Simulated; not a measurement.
# EuPd₂: magnetic order against temperature

EuPd₂ (space group Fd3̄m, No. 227), with a = 7.771 Å. Classical Heisenberg spins (432 of them), simulated by Monte Carlo with exchange couplings computed with PBEsol with a Hubbard term (U − J = 6.0 eV on Eu, a chosen value on which the result depends).

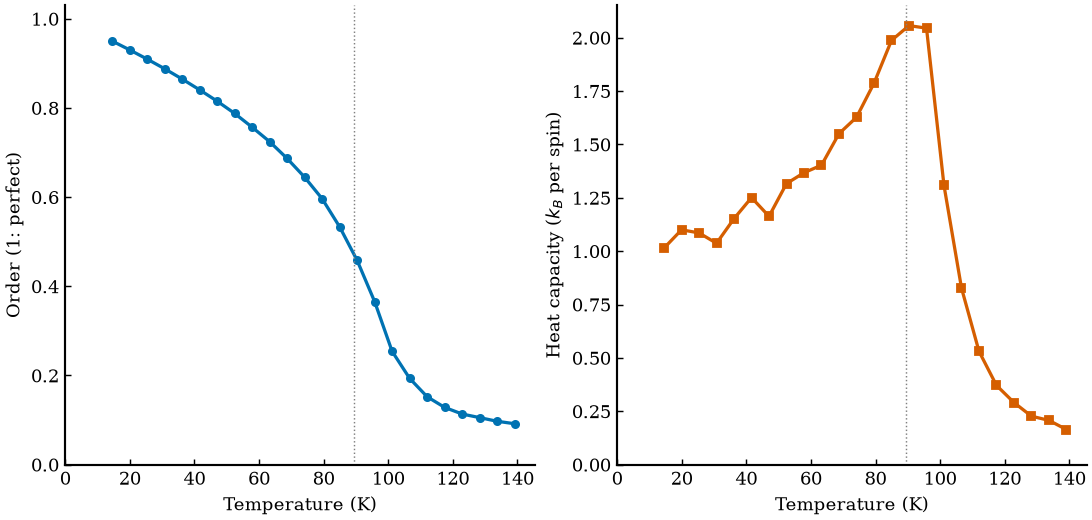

The heat capacity peaks near 89 K, where the ferromagnetic order breaks down; the grid of temperatures makes this uncertain by some 5 K. Mean-field theory with the same couplings puts the transition at 118 K, about 30 % higher, because it leaves out the fluctuations of neighbouring spins. Couplings and temperature belong to the order that was computed; the real material may order differently. Above the peak a little order remains because the simulated piece of crystal is finite, and the scatter of the points is statistical. Towards low temperature the heat capacity tends to one k_B per spin, not to zero: the spins are classical vectors.

Measured cost: 14 min on 4 threads of Arm Neoverse V1, shared host (SCF, exchange couplings and bands, from a saved state, PBEsol+U, spin-polarised, EuPd2, 6 atoms, k-mesh 8×8×8, cutoff 420 eV). The earlier runs whose files it reads are not counted.
